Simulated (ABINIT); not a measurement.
# Quasiparticle gap of MoSe2 (P6_3/mmc) in ABINIT

Wanted: ground state, empty states, screening and self-energy for MoSe2 (P6_3/mmc).

Calculated with ABINIT 10.8.3; PBE and many-body steps on it, plane waves.

The database entry behind the starting cell has ideal inner coordinates that were not refined, so it need not match the best structure at ambient conditions.

### 1. Starting point

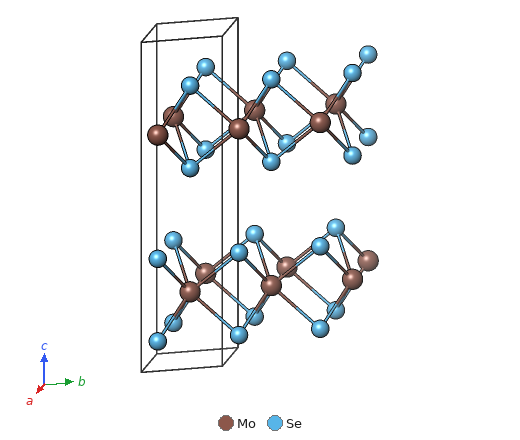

Start, viewed slightly off an axis; molybdenum brown, selenium blue. 2×3×1 cells are drawn.

Coordinates:

```cif
data_structure
_symmetry_space_group_name_H-M 'P 1'
_symmetry_Int_Tables_number 1
_cell_length_a 3.2880
_cell_length_b 3.2880
_cell_length_c 12.9000
_cell_angle_alpha 90.000
_cell_angle_beta 90.000
_cell_angle_gamma 120.000
_cell_volume 120.78
loop_
_atom_site_label
_atom_site_type_symbol
_atom_site_fract_x
_atom_site_fract_y
_atom_site_fract_z
_atom_site_occupancy
Mo1 Mo 0.33333 0.66667 0.25000 1
Mo2 Mo 0.66667 0.33333 0.75000 1
Se3 Se 0.33333 0.66667 0.62500 1
Se4 Se 0.66667 0.33333 0.12500 1
Se5 Se 0.33333 0.66667 0.87500 1
Se6 Se 0.66667 0.33333 0.37500 1
```

The cell and positions come from the Crystallography Open Database and are kept as given unless a step says otherwise.

### 2. Ground state

This step: ABINIT 10.8.3; DFT, PBE, plane waves, norm-conserving pseudopotentials.

The ground-state density comes first.

Contents of run.abi:

```
acell 3*1.0 Angstrom
rprim 
  3.287999999975 0.000000000006 0.000000000000
  -1.643999999993 2.847491527619 0.000000000000
  0.000000000000 0.000000000000 12.900000000000
ntypat 2
znucl 42 34
natom 6
typat 1 1 2 2 2 2
xred 
  0.333333333333 0.666666666667 0.250000000000
  0.666666666667 0.333333333333 0.750000000000
  0.333333333333 0.666666666667 0.625000000000
  0.666666666667 0.333333333333 0.125000000000
  0.333333333333 0.666666666667 0.875000000000
  0.666666666667 0.333333333333 0.375000000000
pp_dirpath "pseudos"
pseudos "Mo.upf, Se.upf"
ecut 48
ngkpt 6 6 2
nshiftk 1
shiftk 0 0 0
kptopt 1
chksymbreak 0
nband 69
occopt 1
tolvrs 1e-08
nstep 60
prtwf 0
optforces 0
optstress 0
indata_prefix "in"
outdata_prefix "out"
tmpdata_prefix "tmp"
```

Started as:

```console
$ OMP_NUM_THREADS=1 mpirun -n 8 abinit run.abi > log
```

Numbers of over 12 decimals in the logs are rounded to 6 here.

What it wrote:

```text
.Version 10.8.3 of ABINIT. v10.8.2 released Aug 2026.

 Symmetries : space group P6_3/m m c (#194); Bravais hP (primitive hexag.)
================================================================================
 Values of the parameters that define the memory need of the present run
     intxc =       0    ionmov =       0      iscf =       7    lmnmax =       6
     lnmax =       6     mgfft =     160  mpssoang =       3    mqgrid =    7603
     natom =       6  nloc_mem =       1    nspden =       1   nspinor =       1
    nsppol =       1      nsym =      24    n1xccc =    2501    ntypat =       2
    occopt =       1   xclevel =       2
-    mband =          69        mffmem =           1         mkmem =           2
       mpw =       12975          nfft =      256000          nkpt =          14
================================================================================
  Rough estimation (10% accuracy) of disk space for files :
================================================================================

--------------------------------------------------------------------------------
------------- Echo of variables that govern the present computation ------------
--------------------------------------------------------------------------------
 -outvars: echo values of preprocessed input variables --------
            acell      1.8897261259E+00  1.8897261259E+00  1.8897261259E+00 Bohr

      chksymbreak           0
             ecut      4.80000000E+01 Hartree
-          fftalg         312

              ixc     -101130
              kpt      0.00000000E+00  0.00000000E+00  0.00000000E+00
                       1.66666667E-01  0.00000000E+00  0.00000000E+00
                       3.33333333E-01  0.00000000E+00  0.00000000E+00
                       5.00000000E-01  0.00000000E+00  0.00000000E+00
                       1.66666667E-01  1.66666667E-01  0.00000000E+00
                       3.33333333E-01  1.66666667E-01  0.00000000E+00
                       3.33333333E-01  3.33333333E-01  0.00000000E+00
                       0.00000000E+00  0.00000000E+00  5.00000000E-01
                       1.66666667E-01  0.00000000E+00  5.00000000E-01
                       3.33333333E-01  0.00000000E+00  5.00000000E-01
                       5.00000000E-01  0.00000000E+00  5.00000000E-01
[...]
kptrlatt        6    0    0      0    6    0      0    0    2
          kptrlen      3.72805170E+01
P           mkmem           2
            natom           6
            nband          69
            ngfft          40      40     160
             nkpt          14
            nstep          60
             nsym          24
           ntypat           2
              occ      2.000000  2.000000  2.000000  2.000000  2.000000  2.000000
                       2.000000  2.000000  2.000000  2.000000  2.000000  2.000000
                       2.000000  2.000000  2.000000  2.000000  2.000000  2.000000
                       2.000000  2.000000  2.000000  2.000000  2.000000  2.000000
                       2.000000  2.000000  2.000000  2.000000  2.000000  2.000000
                       2.000000  2.000000  2.000000  2.000000  2.000000  2.000000
                       2.000000  2.000000  2.000000  2.000000  2.000000  2.000000
                       2.000000  2.000000  2.000000  2.000000  2.000000  2.000000
                       2.000000  2.000000  2.000000  2.000000  2.000000  2.000000
                       2.000000  2.000000  2.000000  2.000000  2.000000  2.000000
                       2.000000  2.000000  0.000000  0.000000  0.000000  0.000000
[...]
optforces           0
        optstress           0
            prtwf           0
            rprim      3.2880000000E+00  6.0000000000E-12  0.0000000000E+00
[...]
spgroup         194

           tolvrs      1.00000000E-08

             xred      3.3333333333E-01  6.6666666667E-01  2.5000000000E-01
[...]
znucl       42.00000   34.00000

================================================================================

 chkinp: Checking input parameters for consistency.

================================================================================
== DATASET  1 ==================================================================
-   mpi_nproc: 8, omp_nthreads: 1 (-1 if OMP is not activated)

--- !DatasetInfo
iteration_state: {dtset: 1, }
dimensions: {natom: 6, nkpt: 14, mband: 69, nsppol: 1, nspinor: 1, nspden: 1, mpw: 12975, }
cutoff_energies: {ecut:  48.0, pawecutdg:  -1.0, }
electrons: {nelect:   1.24000000E+02, charge:   0.00000000E+00, occopt:   1.00000000E+00, tsmear:   1.00000000E-02, }

 Real(R)+Recip(G) space primitive vectors, cartesian coordinates (Bohr,Bohr^-1):
 R(1)=  6.2134195  0.0000000  0.0000000  G(1)=  0.1609420  0.0929199  0.0000000
 R(2)= -3.1067098  5.3809791  0.0000000  G(2)=  0.0000000  0.1858398  0.0000000
 R(3)=  0.0000000  0.0000000 24.3774670  G(3)=  0.0000000  0.0000000  0.0410215
 Unit cell volume ucvol=  8.1504307E+02 bohr^3
 Angles (23,13,12)=  9.00000000E+01  9.00000000E+01  1.20000000E+02 degrees

 getcut: wavevector=  0.0000  0.0000  0.0000  ngfft=  40  40 160
         ecut(hartree)=     48.000   => boxcut(ratio)=   2.06416

--- Pseudopotential description ------------------------------------------------
[...]
pspatm: atomic psp has been read  and splines computed

- Se Generated using ONCVPSP code by D. R. Hamann
- 34.00000  24.00000  171031                  znucl, zion, pspdat
12 -101130 2 -1 1214                          pspcod,pspxc,lmax,lloc,mmax
     nproj     2     2     2
  pspatm : epsatm=   25.39064422
         --- l  ekb(1:nproj) -->
[...]
pspatm: atomic psp has been read  and splines computed

   1.65510802E+04                                ecore*ucvol(ha*bohr**3)
--------------------------------------------------------------------------------

_setup2: Arith. and geom. avg. npw (full set) are   12945.375   12945.360

================================================================================

--- !BeginCycle
iteration_state: {dtset: 1, }
solver: {iscf: 7, nstep: 60, nline: 4, wfoptalg: 0, }
tolerances: {tolvrs: 1.00E-08, }

     iter   Etot(hartree)      deltaE(h)  residm     vres2
 ETOT  1  -1486.8635620412    -1.487E+03 1.822E+00 2.025E+03
 ETOT  2  -1493.2936455884    -6.430E+00 5.524E-02 9.342E+03
 ETOT  3  -1493.7299686256    -4.363E-01 6.495E-02 1.810E+02
 ETOT  4  -1493.7381796920    -8.211E-03 3.814E-03 1.705E+02
 ETOT  5  -1493.7440826639    -5.903E-03 1.907E-03 2.905E+01
 ETOT  6  -1493.7464029326    -2.320E-03 2.011E-03 5.223E+00
 ETOT  7  -1493.7466431633    -2.402E-04 8.863E-04 1.761E-02
 ETOT  8  -1493.7466446434    -1.480E-06 1.385E-03 5.955E-03
 ETOT  9  -1493.7466449294    -2.859E-07 6.508E-04 6.905E-04
 ETOT 10  -1493.7466450125    -8.318E-08 8.739E-04 2.458E-06
 ETOT 11  -1493.7466450130    -4.297E-10 4.130E-04 8.419E-07
 ETOT 12  -1493.7466450130    -3.001E-11 5.445E-04 2.505E-08
 ETOT 13  -1493.7466450129     1.007E-10 2.677E-04 8.338E-10

 At SCF step   13       vres2   =  8.34E-10 < tolvrs=  1.00E-08 =>converged.

--- !ResultsGS
iteration_state: {dtset: 1, }
comment   : Summary of ground state results
lattice_vectors:
- [  6.2134195,   0.0000000,   0.0000000, ]
- [ -3.1067098,   5.3809791,   0.0000000, ]
- [  0.0000000,   0.0000000,  24.3774670, ]
lattice_lengths: [   6.21342,    6.21342,   24.37747, ]
lattice_angles: [ 90.000,  90.000, 120.000, ] # degrees, (23, 13, 12)
lattice_volume:   8.1504307E+02
convergence: {deltae:  1.007E-10, res2:  8.338E-10, residm:  2.677E-04, diffor:  0.000E+00, }
etotal    :  -1.49374665E+03
entropy   :   0.00000000E+00
fermie    :   3.39518890E-01
cartesian_stress_tensor: null
pressure_GPa: null
xred      :
- [  3.3333E-01,   6.6667E-01,   2.5000E-01, Mo]
- [  6.6667E-01,   3.3333E-01,   7.5000E-01, Mo]
- [  3.3333E-01,   6.6667E-01,   6.2500E-01, Se]
- [  6.6667E-01,   3.3333E-01,   1.2500E-01, Se]
- [  3.3333E-01,   6.6667E-01,   8.7500E-01, Se]
- [  6.6667E-01,   3.3333E-01,   3.7500E-01, Se]
cartesian_forces: null
force_length_stats: {min: null, max: null, mean: null, }

 Integrated electronic density in atomic spheres:
 ------------------------------------------------
 Atom  Sphere_radius  Integrated_density
[...]
================================================================================

 ----iterations are completed or convergence reached----

 Mean square residual over all n,k,spin=   72.220E-08; max=  26.775E-05
 reduced coordinates (array xred) for    6 atoms
[...]
0.666666666667      0.333333333333      0.750000000000
       0.333333333333      0.666666666667      0.625000000000
       0.666666666667      0.333333333333      0.125000000000
       0.333333333333      0.666666666667      0.875000000000
       0.666666666667      0.333333333333      0.375000000000
 rms dE/dt=  0.0000E+00; max dE/dt=  0.0000E+00; dE/dt below (all hartree)
    1       0.000000000000      0.000000000000      0.000000000000
    2       0.000000000000      0.000000000000      0.000000000000
    3       0.000000000000      0.000000000000      0.000000000000
    4       0.000000000000      0.000000000000      0.000000000000
    5       0.000000000000      0.000000000000      0.000000000000
    6       0.000000000000      0.000000000000      0.000000000000

 cartesian coordinates (angstrom) at end:
    1     -3.67e-12     1.898328     3.225000
    2      1.644000     0.949164     9.675000
    3     -3.67e-12     1.898328     8.062500
    4      1.644000     0.949164     1.612500
    5     -3.67e-12     1.898328    11.287500
    6      1.644000     0.949164     4.837500
 length scales=  1.889726125908  1.889726125908  1.889726125908 bohr
              =  1.000000000000  1.000000000000  1.000000000000 angstroms
 prteigrs : about to open file out_EIG
 Fermi (or HOMO) energy (hartree) =   0.33952   Average Vxc (hartree)=  -0.41331
 Eigenvalues (hartree) for nkpt=  14  k points:
 kpt#   1, nband= 69, wtk=  0.01389, kpt=  0.0000  0.0000  0.0000 (reduced coord)
  -7.31439   -7.31439   -7.31439   -7.31439   -5.09091   -5.09091   -5.09091   -5.09091
  -5.09091   -5.09091   -5.09091   -5.09091   -5.08888   -5.08887   -5.08887   -5.08887
  -1.91317   -1.91317   -1.42314   -1.42314   -1.42314   -1.42314   -1.42312   -1.42312
  -1.42312   -1.42312   -1.42140   -1.42140   -1.42139   -1.42139   -1.42135   -1.42135
  -1.42134   -1.42134   -1.42072   -1.42072   -1.42060   -1.42059   -0.96432   -0.96432
  -0.95759   -0.95759   -0.95759   -0.95759   -0.21477   -0.20622   -0.17406   -0.16041
   0.09477    0.13209    0.21805    0.23185    0.23185    0.23232    0.23232    0.27096
   0.27096    0.27239    0.27239    0.29986    0.30735    0.33952    0.42825    0.42830
   0.43012    0.43014    0.43865    0.43874    0.44508
 prteigrs : prtvol=0 or 1, do not print more k-points.

--- !EnergyTerms
iteration_state     : {dtset: 1, }
comment             : Components of total free energy in Hartree
kinetic             :  6.29877999431174E+02
hartree             :  5.82293529302168E+02
xc                  : -1.36178660288598E+02
Ewald energy        : -7.00233141296774E+02
psp_core            :  2.03070005307541E+01
local_psp           : -1.56060132758109E+03
non_local_psp       : -3.29212045110531E+02
total_energy        : -1.49374664501289E+03
total_energy_eV     : -4.06469169110841E+04
band_energy         : -2.51931609052550E+02

== END DATASET(S) ==============================================================
================================================================================

 -outvars: echo values of variables after computation  --------
           etotal     -1.4937466450E+03
            nband          69
             nkpt          14
          spgroup         194
 [... the other variables as echoed above ...]

 Calculation completed.
```

It took 2.1 min on 8 MPI ranks of Arm Neoverse V1, shared host; peak memory 1.2 GiB; 17 min of CPU time.

This step gave:

* total energy: -40646.9169 eV
* gap: 0.8933 eV
* k of the valence top: 0, 0, 0
* k of the conduction bottom: 0.3333, 0.3333, 0
* least direct gap: 1.376 eV

The gap is indirect, with the least direct gap 0.48 eV higher.

### 3. Empty states on the mesh, 3×3×1 mesh, 225 bands

The sums over transitions need many empty states on a uniform mesh; this step solves for them.

run.abi, as its differences from that of step 2:

```diff
@@ -19,3 +19,3 @@
 ecut 48
-ngkpt 6 6 2
+ngkpt 3 3 1
 nshiftk 1
@@ -24,9 +24,10 @@
 chksymbreak 0
-nband 69
-occopt 1
-tolvrs 1e-08
+iscf -2
+irdden 1
+istwfk *1
+nband 225
+nbdbuf 20
+tolwfr 1e-09
 nstep 60
-prtwf 0
-optforces 0
-optstress 0
+prtvol 0
 indata_prefix "in"
```

Started as:

```console
$ OMP_NUM_THREADS=2 mpirun -n 3 abinit run.abi > log
```

What it wrote:

```text
.Version 10.8.3 of ABINIT. v10.8.2 released Aug 2026.

 Symmetries : space group P6_3/m m c (#194); Bravais hP (primitive hexag.)
[... echo of the input left out ...]
== DATASET  1 ==================================================================
-   mpi_nproc: 3, omp_nthreads: 2 (-1 if OMP is not activated)

--- !DatasetInfo
iteration_state: {dtset: 1, }
dimensions: {natom: 6, nkpt: 3, mband: 225, nsppol: 1, nspinor: 1, nspden: 1, mpw: 12966, }
cutoff_energies: {ecut:  48.0, pawecutdg:  -1.0, }
electrons: {nelect:   1.24000000E+02, charge:   0.00000000E+00, occopt:   1.00000000E+00, tsmear:   1.00000000E-02, }

 Real(R)+Recip(G) space primitive vectors, cartesian coordinates (Bohr,Bohr^-1):
 R(1)=  6.2134195  0.0000000  0.0000000  G(1)=  0.1609420  0.0929199  0.0000000
 R(2)= -3.1067098  5.3809791  0.0000000  G(2)=  0.0000000  0.1858398  0.0000000
 R(3)=  0.0000000  0.0000000 24.3774670  G(3)=  0.0000000  0.0000000  0.0410215
 Unit cell volume ucvol=  8.1504307E+02 bohr^3
 Angles (23,13,12)=  9.00000000E+01  9.00000000E+01  1.20000000E+02 degrees

 getcut: wavevector=  0.0000  0.0000  0.0000  ngfft=  40  40 160
         ecut(hartree)=     48.000   => boxcut(ratio)=   2.06416

--- Pseudopotential description ------------------------------------------------
- Mo Generated using ONCVPSP code by D. R. Hamann
- 42.00000  14.00000  171031                  znucl, zion, pspdat
12 -101130 2 -1 1640                          pspcod,pspxc,lmax,lloc,mmax
     nproj     2     2     2
  pspatm : epsatm=   15.95693798
         --- l  ekb(1:nproj) -->
             0   13.833287    1.350687
             1    8.015347    1.134034
             2    2.765699    0.969071
 pspatm: atomic psp has been read  and splines computed

- Se Generated using ONCVPSP code by D. R. Hamann
- 34.00000  24.00000  171031                  znucl, zion, pspdat
12 -101130 2 -1 1214                          pspcod,pspxc,lmax,lloc,mmax
     nproj     2     2     2
  pspatm : epsatm=   25.39064422
         --- l  ekb(1:nproj) -->
[...]
pspatm: atomic psp has been read  and splines computed

--------------------------------------------------------------------------------

================================================================================
 prteigrs : about to open file out_EIG
 Non-SCF case, kpt    1 (  0.00000  0.00000  0.00000), residuals and eigenvalues=
  8.85E-10  9.16E-10  9.52E-10  2.45E-10  3.27E-10  3.75E-10  3.28E-10  3.62E-10
  3.37E-10  3.06E-10  2.77E-10  2.27E-10  3.21E-10  3.06E-10  3.47E-10  2.30E-10
  1.24E-10  6.39E-10  2.86E-10  2.30E-10  2.06E-10  2.65E-10  2.67E-10  1.95E-10
[...]
1.61E-03
 -7.3144E+00 -7.3144E+00 -7.3144E+00 -7.3144E+00 -5.0909E+00 -5.0909E+00
 -5.0909E+00 -5.0909E+00 -5.0909E+00 -5.0909E+00 -5.0909E+00 -5.0909E+00
 -5.0889E+00 -5.0889E+00 -5.0889E+00 -5.0889E+00 -1.9132E+00 -1.9132E+00
[...]
2.4386E+00  2.4574E+00  2.4607E+00  2.4674E+00  2.4722E+00  2.4736E+00
  2.4736E+00  2.4943E+00  2.5118E+00  2.5119E+00  2.5123E+00  2.5151E+00
[...]
prteigrs : prtvol=0 or 1, do not print more k-points.

--- !ResultsGS
iteration_state: {dtset: 1, }
comment   : Summary of ground state results
lattice_vectors:
- [  6.2134195,   0.0000000,   0.0000000, ]
- [ -3.1067098,   5.3809791,   0.0000000, ]
- [  0.0000000,   0.0000000,  24.3774670, ]
lattice_lengths: [   6.21342,    6.21342,   24.37747, ]
lattice_angles: [ 90.000,  90.000, 120.000, ] # degrees, (23, 13, 12)
lattice_volume:   8.1504307E+02
convergence: {deltae:  0.000E+00, res2:  0.000E+00, residm:  9.997E-10, diffor:  0.000E+00, }
etotal    :  -1.49374665E+03
entropy   :   0.00000000E+00
fermie    :   3.39518890E-01
cartesian_stress_tensor: null
pressure_GPa: null
xred      :
- [  3.3333E-01,   6.6667E-01,   2.5000E-01, Mo]
- [  6.6667E-01,   3.3333E-01,   7.5000E-01, Mo]
- [  3.3333E-01,   6.6667E-01,   6.2500E-01, Se]
- [  6.6667E-01,   3.3333E-01,   1.2500E-01, Se]
- [  3.3333E-01,   6.6667E-01,   8.7500E-01, Se]
- [  6.6667E-01,   3.3333E-01,   3.7500E-01, Se]
cartesian_forces: null
force_length_stats: {min: null, max: null, mean: null, }

 Integrated electronic density in atomic spheres:
 ------------------------------------------------
 Atom  Sphere_radius  Integrated_density
[...]
================================================================================

 ----iterations are completed or convergence reached----

 Mean square residual over all n,k,spin=   41.190E-11; max=  99.971E-11
 reduced coordinates (array xred) for    6 atoms
[...]
0.333333333333      0.666666666667      0.875000000000
       0.666666666667      0.333333333333      0.375000000000

 cartesian coordinates (angstrom) at end:
    1     -3.67e-12     1.898328     3.225000
    2      1.644000     0.949164     9.675000
    3     -3.67e-12     1.898328     8.062500
    4      1.644000     0.949164     1.612500
    5     -3.67e-12     1.898328    11.287500
    6      1.644000     0.949164     4.837500
 length scales=  1.889726125908  1.889726125908  1.889726125908 bohr
              =  1.000000000000  1.000000000000  1.000000000000 angstroms
 prteigrs : about to open file out_EIG
 Eigenvalues (hartree) for nkpt=   3  k points:
 kpt#   1, nband=225, wtk=  0.11111, kpt=  0.0000  0.0000  0.0000 (reduced coord)
[...]
2.43270    2.43860    2.43860    2.45735    2.46073    2.46737    2.47219    2.47356
   2.47357    2.49433    2.51179    2.51193    2.51230    2.51511    2.51549    2.51656
   2.51939
 prteigrs : prtvol=0 or 1, do not print more k-points.

== END DATASET(S) ==============================================================
================================================================================

 -outvars: echo values of variables after computation  --------
            nband         225
             nkpt           3
          spgroup         194
 [... the other variables as echoed above ...]

 Calculation completed.
```

Elapsed: 1.7 min, on 3 MPI ranks; peak memory 0.4 GiB.

Numbers from this step:

- gap: 0.8933 eV
- k of the valence top: 0, 0, 0
- k of the conduction bottom: 0.3333, 0.3333, 0
- least direct gap: 1.376 eV
- k points computed: 3
- lowest point of the top converged band, above the valence top: 54.9303 eV

On this mesh the gap is 0.893 eV.

(Part 1 of 2 ends here.)

[Paths, hosts, dates, memory and timing lines, banners, echoed tables and standing remarks are left out of the program output.]

[Logs are printed without paths, hosts, clocks, repeated set-up lines and the standing remarks that a program may print on its own settings, such as how far it seeks lower states.]

[Runs of the session that timed out or met a known fault of the program may be left out.]

[Hosts, paths, dates, database ids (printed as entryN), source tags and the programs' standing remarks are cut or masked in the printed files.]

[G0W0 gaps are taken among the corrected bands and points alone; a level outside them can change the order at an edge.]

[Where the unnamed code stands beside ABINIT at settings called matched, ABINIT's density can come from a denser mesh and the files from another edition; pairs whose starting gaps differed by over 0.03 eV were left out, so agreement reads better than it is.]
